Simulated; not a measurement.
# Atoms in Ca

Ca in the tetragonal space group I4/mmm; a = 4.327 Å and c = 4.307 Å. The picture shows the structure after relaxing cell and atoms with PBEsol.

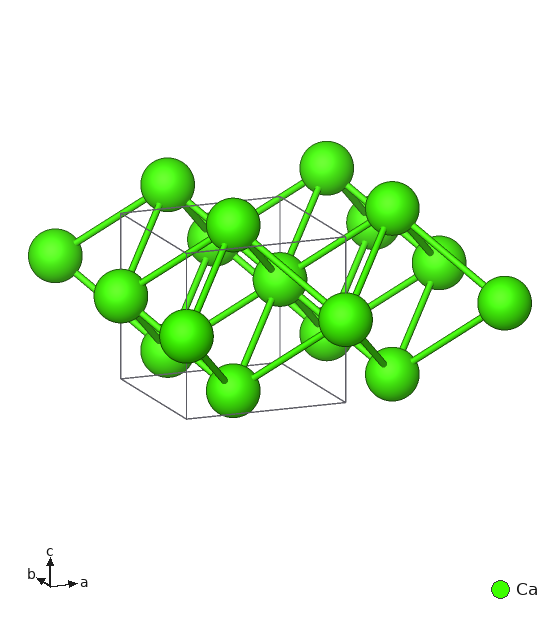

Thin lines mark the conventional cell.

Each Ca has eight Ca neighbours, 3.74 Å away, at the corners of a regular cube. Two more follow at 4.31 Å.

With 2 formula units in a cell of 80.6 Å³ the density is 1.65 g/cm³. Ca normally takes another structure (Fm3̄m).

The underlying crystal structure is not the ambient form of Ca, or its cell was measured under non-ambient conditions.

Run time: 12 s on 4 threads of Arm Neoverse N1, shared host (cell relaxation, PBEsol, Ca, 1 atom, k-mesh 12×12×12, cutoff 420 eV).
